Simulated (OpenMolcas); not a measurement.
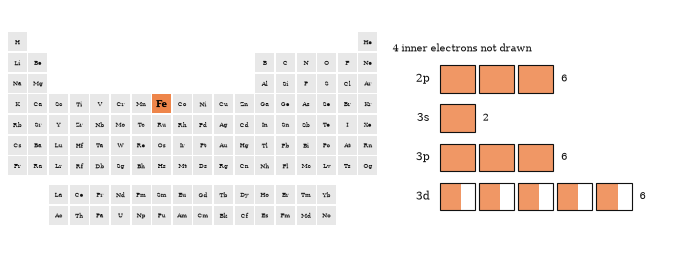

*Left, the place of iron in the periodic table; right, the outer shells of the leading configuration of the lowest level: a box for each of the 2l + 1 orbitals, shaded by the share of the shell that is filled, with the electron count at the right.*

Multiconfigurational calculation: Fe²⁺ (part 1 of 2)

System: Fe²⁺, among 4 point charges of −2 e at 1.65 Å, square (D4h), whose field is part of the energies.
Method: state-averaged CASSCF, active space 6 electrons in the shell 3d, basis ANO-RCC-VDZP, DKH2 scalar Hamiltonian, spin-orbit coupling by RASSI with atomic mean-field integrals (OpenMolcas).

### Log (extracts)
```
--- SEWARD ---
Basis set label: FE.ANO-RCC...5S4P2D1F.

      Electronic valence basis set:
      ------------------
      Associated Effective Charge  26.000000 au
      Associated Actual Charge     26.000000 au
      Nuclear Model: Point charge

      Shell  nPrim  nBasis  Cartesian Spherical Contaminant
         s      21       5        X
         p      15       4        X
         d      10       2                 X
         f       6       1                 X
                  Relativistic Douglas-Kroll-Hess integrals:
                    - DKH order of Hamiltonian: 2
                    - DKH order of Properties : 0
                  Atomic mean-field integrals
--- RASSCF ---
Wave function specifications:
      -----------------------------

      Number of closed shell electrons          18
      Number of electrons in active shells       6
      Max number of holes in RAS1 space          0
      Max nr of electrons in RAS3 space          0
      Number of inactive orbitals                9
      Number of active orbitals                  5
      Number of secondary orbitals              20
      Spin quantum number                      2.0
      State symmetry                             1
Orbital specifications:
      -----------------------

      Symmetry species                           1   2
                                                ag  au
      Frozen orbitals                            0   0
      Inactive orbitals                          3   6
      Active orbitals                            5   0
      RAS1 orbitals                              0   0
      RAS2 orbitals                              5   0
      RAS3 orbitals                              0   0
      Secondary orbitals                         7  13
      Deleted orbitals                           0   0
      Number of basis functions                 15  19
      Number of CSFs                             5
      Number of root(s) required                 5
      Iter CI   SX   CI       RASSCF       Energy    max ROT     max BLB   max BLB  Level Ln srch  Step   QN
          iter iter root      energy       change     param      element    value   shift minimum  type update
 Nr of preliminary CI iterations:   1
      Total energies have been shifted. Add                -1000.00 au
        1   1    7    0  -275.64072614    0.00E+00  -1.45E-01*   8  15 1  2.68E-01*  0.00   0.00    SX    NO
        2   1    7    0  -275.67280830   -3.21E-02*  8.04E-02    6  12 2  1.63E-01*  0.00   0.00    SX    NO
        3   1    7    0  -275.67329097   -4.83E-04* -6.72E-02    5  11 2 -1.43E-01*  0.00   0.00    SX    NO
        4   1    7    0  -275.67664349   -3.35E-03*  6.68E-02    6  12 2  1.36E-01*  0.00   0.00    SX    NO
        5   1    7    0  -275.67604419    5.99E-04* -2.13E-02    6  12 2 -1.32E-01*  0.00   0.50    LS   YES
        6   1    6    0  -275.69104431   -1.50E-02* -1.16E-02    5  11 2 -4.59E-02*  0.00   1.57    LS   YES
        7   1    5    0  -275.69329014   -2.25E-03* -1.16E-03    6  13 1  2.38E-03*  0.00   1.05    QN   YES
        8   1    5    0  -275.69330146   -1.13E-05* -1.26E-04    6  12 2  6.02E-04*  0.00   1.06    QN   YES
        9   1    3    0  -275.69330163   -1.70E-07* -1.49E-05    6  12 2  5.17E-05   0.00   1.09    QN   YES
       10   1    3    0  -275.69330163   -1.91E-09  -2.21E-06    4  10 2 -2.61E-06   0.00   1.05    QN   YES
      Convergence after 10 iterations
       11   1    3    0  -275.69330163   -2.30E-11  -2.21E-06    6  12 2 -8.92E-07   0.00   1.05    QN   YES
      Natural orbitals and occupation numbers for root  1
      sym 1:   1.000000   2.000000   1.000000   1.000000   1.000000
      Natural orbitals and occupation numbers for root  2
      sym 1:   1.000000   1.000000   1.000000   2.000000   1.000000
      Natural orbitals and occupation numbers for root  3
      sym 1:   1.000000   1.000000   2.000000   1.000000   1.000000
::    RASSCF root number  1 Total energy:  -1275.73500087
::    RASSCF root number  2 Total energy:  -1275.73500087
::    RASSCF root number  3 Total energy:  -1275.73484561
::    RASSCF root number  4 Total energy:  -1275.65825877
::    RASSCF root number  5 Total energy:  -1275.60340202
--- RASSCF ---
Wave function specifications:
      -----------------------------

      Number of closed shell electrons          18
      Number of electrons in active shells       6
      Max number of holes in RAS1 space          0
      Max nr of electrons in RAS3 space          0
      Number of inactive orbitals                9
      Number of active orbitals                  5
      Number of secondary orbitals              20
      Spin quantum number                      1.0
      State symmetry                             1
Orbital specifications:
      -----------------------

      Symmetry species                           1   2
                                                ag  au
      Frozen orbitals                            0   0
      Inactive orbitals                          3   6
      Active orbitals                            5   0
      RAS1 orbitals                              0   0
      RAS2 orbitals                              5   0
      RAS3 orbitals                              0   0
      Secondary orbitals                         7  13
      Deleted orbitals                           0   0
      Number of basis functions                 15  19
      Number of CSFs                            45
      Number of root(s) required                45
      Iter CI   SX   CI       RASSCF       Energy    max ROT     max BLB   max BLB  Level Ln srch  Step   QN
          iter iter root      energy       change     param      element    value   shift minimum  type update
 Nr of preliminary CI iterations:   1
      Total energies have been shifted. Add                -1000.00 au
        1   1    4    0  -275.54043657    0.00E+00   1.32E-02    8  15 1 -2.13E-02*  0.00   0.00    SX    NO
        2   1    6    0  -275.54072969   -2.93E-04*  1.12E-02    4  12 2 -2.68E-02*  0.00   0.00    SX    NO
        3   1    6    0  -275.54072671    2.98E-06*  1.18E-02    4  12 2  2.31E-02*  0.00   0.00    SX    NO
        4   1    6    0  -275.54069651    3.02E-05* -1.20E-02    4  12 2 -2.43E-02*  0.00   0.00    SX    NO
        5   1    6    0  -275.54068500    1.15E-05*  8.23E-03    4  12 2  2.46E-02*  0.00   0.50    SX   YES
        6   1    6    0  -275.54118889   -5.04E-04* -2.17E-03    4  12 2 -8.92E-03*  0.00   0.73    QN   YES
        7   1    4    0  -275.54126759   -7.87E-05* -4.77E-05    5  11 2 -1.31E-04*  0.00   1.02    QN   YES
        8   1    3    0  -275.54126762   -2.88E-08*  8.59E-07    4  12 2  6.49E-06   0.00   1.00    QN   YES
        9   1    2    0  -275.54126762   -2.11E-11   1.78E-07    4  12 2  1.08E-06   0.00   1.23    QN   YES
      Convergence after  9 iterations
       10   1    2    0  -275.54126762   -2.27E-13   1.78E-07    4   9 2  3.35E-08   0.00   1.23    QN   YES
      Natural orbitals and occupation numbers for root  1
      sym 1:   1.036143   1.938794   1.002171   1.938794   0.084099
      Natural orbitals and occupation numbers for root  2
      sym 1:   1.003505   1.942084   1.027430   1.926100   0.100880
      Natural orbitals and occupation numbers for root  3
      sym 1:   1.942084   1.003505   1.926100   1.027430   0.100880
::    RASSCF root number  1 Total energy:  -1275.69003734
::    RASSCF root number  2 Total energy:  -1275.67436669
::    RASSCF root number  3 Total energy:  -1275.67436669
::    RASSCF root number  4 Total energy:  -1275.65807632
::    RASSCF root number  5 Total energy:  -1275.65493155
::    RASSCF root number  6 Total energy:  -1275.64746292
::    RASSCF root number  7 Total energy:  -1275.64746292
::    RASSCF root number  8 Total energy:  -1275.63918112
::    RASSCF root number  9 Total energy:  -1275.63918112
::    RASSCF root number 10 Total energy:  -1275.62480008
::    RASSCF root number 11 Total energy:  -1275.62470743
::    RASSCF root number 12 Total energy:  -1275.62167658
::    RASSCF root number 13 Total energy:  -1275.62167658
::    RASSCF root number 14 Total energy:  -1275.61320412
::    RASSCF root number 15 Total energy:  -1275.61215402
::    RASSCF root number 16 Total energy:  -1275.61215402
::    RASSCF root number 17 Total energy:  -1275.61147506
::    RASSCF root number 18 Total energy:  -1275.59730094
::    RASSCF root number 19 Total energy:  -1275.58590770
::    RASSCF root number 20 Total energy:  -1275.58590770
::    RASSCF root number 21 Total energy:  -1275.58402568
::    RASSCF root number 22 Total energy:  -1275.55907725
::    RASSCF root number 23 Total energy:  -1275.54867692
::    RASSCF root number 24 Total energy:  -1275.54867692
::    RASSCF root number 25 Total energy:  -1275.54722812
::    RASSCF root number 26 Total energy:  -1275.53928825
::    RASSCF root number 27 Total energy:  -1275.53928825
::    RASSCF root number 28 Total energy:  -1275.53490957
::    RASSCF root number 29 Total energy:  -1275.52066697
::    RASSCF root number 30 Total energy:  -1275.50801002
--- RASSCF ---
Wave function specifications:
      -----------------------------

      Number of closed shell electrons          18
      Number of electrons in active shells       6
      Max number of holes in RAS1 space          0
      Max nr of electrons in RAS3 space          0
      Number of inactive orbitals                9
      Number of active orbitals                  5
      Number of secondary orbitals              20
      Spin quantum number                      0.0
      State symmetry                             1
Orbital specifications:
      -----------------------

      Symmetry species                           1   2
                                                ag  au
      Frozen orbitals                            0   0
      Inactive orbitals                          3   6
      Active orbitals                            5   0
      RAS1 orbitals                              0   0
      RAS2 orbitals                              5   0
      RAS3 orbitals                              0   0
      Secondary orbitals                         7  13
      Deleted orbitals                           0   0
      Number of basis functions                 15  19
      Number of CSFs                            50
      Number of root(s) required                50
      Iter CI   SX   CI       RASSCF       Energy    max ROT     max BLB   max BLB  Level Ln srch  Step   QN
          iter iter root      energy       change     param      element    value   shift minimum  type update
 Nr of preliminary CI iterations:   1
      Total energies have been shifted. Add                -1000.00 au
        1   1    4    0  -275.46566387    0.00E+00  -5.72E-03    8  15 1 -1.00E-02*  0.00   0.00    SX    NO
        2   1    6    0  -275.46573531   -7.14E-05* -4.85E-03    4  12 2 -1.33E-02*  0.00   0.00    SX    NO
        3   1    6    0  -275.46573137    3.94E-06*  5.10E-03    4  12 2  1.16E-02*  0.00   0.00    SX    NO
        4   1    6    0  -275.46572277    8.61E-06* -5.22E-03    4  12 2 -1.23E-02*  0.00   0.00    SX    NO
        5   1    6    0  -275.46571616    6.61E-06*  3.68E-03    4  12 2  1.25E-02*  0.00   0.49    SX   YES
        6   1    6    0  -275.46584499   -1.29E-04*  1.03E-03    4  12 2 -4.91E-03*  0.00   0.72    QN   YES
        7   1    4    0  -275.46586877   -2.38E-05* -1.20E-05    4  12 2 -4.00E-05   0.00   1.01    QN   YES
        8   1    3    0  -275.46586877   -2.50E-09  -2.19E-07    4  12 2  1.59E-06   0.00   1.00    QN   YES
      Convergence after  8 iterations
        9   1    3    0  -275.46586877   -3.41E-12  -2.19E-07    4  12 2  2.69E-07   0.00   1.00    QN   YES
      Natural orbitals and occupation numbers for root  1
      sym 1:   0.761289   1.876768   1.339973   1.876768   0.145202
      Natural orbitals and occupation numbers for root  2
      sym 1:   1.177050   1.163259   1.782535   1.782535   0.094622
      Natural orbitals and occupation numbers for root  3
      sym 1:   1.025343   1.906491   1.060882   1.866897   0.140387
::    RASSCF root number  1 Total energy:  -1275.62070988
::    RASSCF root number  2 Total energy:  -1275.61534219
::    RASSCF root number  3 Total energy:  -1275.61295086
::    RASSCF root number  4 Total energy:  -1275.61295086
::    RASSCF root number  5 Total energy:  -1275.60700732
::    RASSCF root number  6 Total energy:  -1275.59993198
::    RASSCF root number  7 Total energy:  -1275.59876826
::    RASSCF root number  8 Total energy:  -1275.59876826
::    RASSCF root number  9 Total energy:  -1275.59390736
::    RASSCF root number 10 Total energy:  -1275.58005462
::    RASSCF root number 11 Total energy:  -1275.57960235
::    RASSCF root number 12 Total energy:  -1275.57631403
::    RASSCF root number 13 Total energy:  -1275.57631403
::    RASSCF root number 14 Total energy:  -1275.57075668
::    RASSCF root number 15 Total energy:  -1275.57075668
::    RASSCF root number 16 Total energy:  -1275.56410361
::    RASSCF root number 17 Total energy:  -1275.56271464
::    RASSCF root number 18 Total energy:  -1275.55875835
::    RASSCF root number 19 Total energy:  -1275.52907624
::    RASSCF root number 20 Total energy:  -1275.52173966
::    RASSCF root number 21 Total energy:  -1275.51645991
::    RASSCF root number 22 Total energy:  -1275.51645991
::    RASSCF root number 23 Total energy:  -1275.51528725
::    RASSCF root number 24 Total energy:  -1275.51185073
::    RASSCF root number 25 Total energy:  -1275.50962095
::    RASSCF root number 26 Total energy:  -1275.50962095
::    RASSCF root number 27 Total energy:  -1275.50173140
::    RASSCF root number 28 Total energy:  -1275.48079091
::    RASSCF root number 29 Total energy:  -1275.48079091
::    RASSCF root number 30 Total energy:  -1275.46523295
```

(Continued in part 2.) Outcome of the run: converged.

Timing: the OpenMolcas run behind this took 31 s of wall time on one thread of Intel Xeon at 2.8 GHz (Skylake/Cascade Lake). The command was `OMP_NUM_THREADS=1 MOLCAS_MEM=1689 MOLCAS_PROJECT=a pymolcas a.inp > a.log`. The host was shared with other jobs, which can slow a run.
